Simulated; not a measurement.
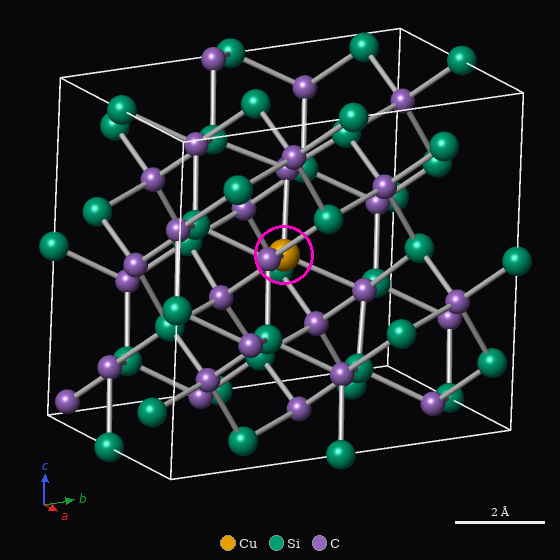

The crystal in a ball-and-stick representation, seen slightly off an axis. One supercell is framed, with atoms on its boundary repeated. The host is SiC, in a cell of 48 sites, and the cell carries a charge of -1. A ring marks the defect's site.

Name the defect and give its surroundings.

Answer. Copper on a silicon site (a substitutional impurity). It is bonded to four C in a tetrahedral arrangement at about 2.0 Å.

Computational set-up: unnamed code, DFT PBE, scalar-relativistic, plane waves, PAW, an energy cutoff of 420 eV, a 2×2×2 grid in reciprocal space, Gaussian smearing of 0.01 eV, collinear spins.

Does the calculation give a net moment?

Answer. Yes, 2.0 μB in the cell.

The atoms were relaxed in the host's cell with DFT PBE, scalar-relativistic, plane waves, PAW.

Run time: the PBE relaxation behind this (48 atoms in its input) took 34 s (wall time) on 4 threads of AMD EPYC 9R14 (Zen 4), with a peak memory of 1.8 GiB. The machine was shared with other jobs. The program was a development build.
